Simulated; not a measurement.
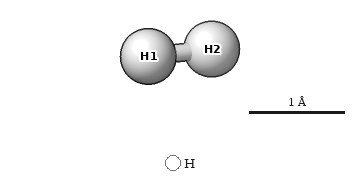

*The structure (ball-and-stick view, seen at a tilt; atoms are numbered from 1 in the order of the input).*

# Run report: H₂, single-point calculation

H₂, computed with RKS B2PLYP (frozen core)/def2-TZVPP.

The geometry comes from this level: PBE0-D4/def2-TZVP.

### Log
```
Functional definition: B2PLYP
  name "B2PLYP"
  cite "Grimme, J. Chem. Phys. 124, 034108 (2006) doi:10.1063/1.2148954"
  cite "Becke, Phys. Rev. A 38, 3098 (1988) doi:10.1103/PhysRevA.38.3098"
  cite "Lee, Yang & Parr, Phys. Rev. B 37, 785 (1988) doi:10.1103/PhysRevB.37.785"
  parameter a = 0.53
  parameter c = 0.27
  exchange = (1 - a)*b88_x + a*exact_x
  correlation = (1 - c)*lyp_c + c*(mp2_os + mp2_ss)
145 factors; integrals over basis functions are off by at most 7.3e-4 eV
mean field evaluation 1: about -31.5484 eV, gradient 2.6e0 eV
mean field evaluation 2: about -31.5449 eV, gradient 2.6e0 eV
mean field evaluation 4: about -31.5585 eV, gradient 1.5e-2 eV
mean field evaluation 8: about -31.5585 eV, gradient 3.1e-5 eV
mean field -31.55849614 eV, -1.1597533422 hartree, gradient 1.1e-6 eV, S^2 0.000000; 0 other end points of the search recorded, 0 dependent functions left out
reference -31.55858556 eV, -1.1597566281 hartree; 1, 1 occupied and 27, 27 virtual orbitals, 145 factors
second order -1.02366089 eV of doubles, -0.00000000 eV of singles
Total energy: -31.83497400 eV, -1.1699137159 hartree
```

The run was set up as follows.

### Input file
```yaml
crystal:
  periodic: [false, false, false]
  atoms:
    - {symbol: H, position_ang: [3.030512, 2.196242, 0.047625]}
    - {symbol: H, position_ang: [2.556186, 1.983482, 0.582878]}
basis:
  gaussian: {orbitals: def2-TZVPP}
hamiltonian: {xc: {name: B2PLYP}}
```

Launched with:
```bash
dft run in.yaml --threads 8 --pin off --events-out ev --progress --plain --max-ram 19148MiB
```

### Summary

```tsv
quantity	value
outcome	converged
total energy	−31.8350 eV
mean-field energy	−31.5586 eV
SCF solution under orbital rotations	stable
hardware	8 threads of Intel Xeon, 31 GiB of memory available, shared host
peak memory	0.66 GiB
```

Time and hardware: the run behind this (2 atoms in its input) took 0.1 s on 8 threads of Intel Xeon 6975P-C. The machine was shared, so the time is rough. The program was a development build.
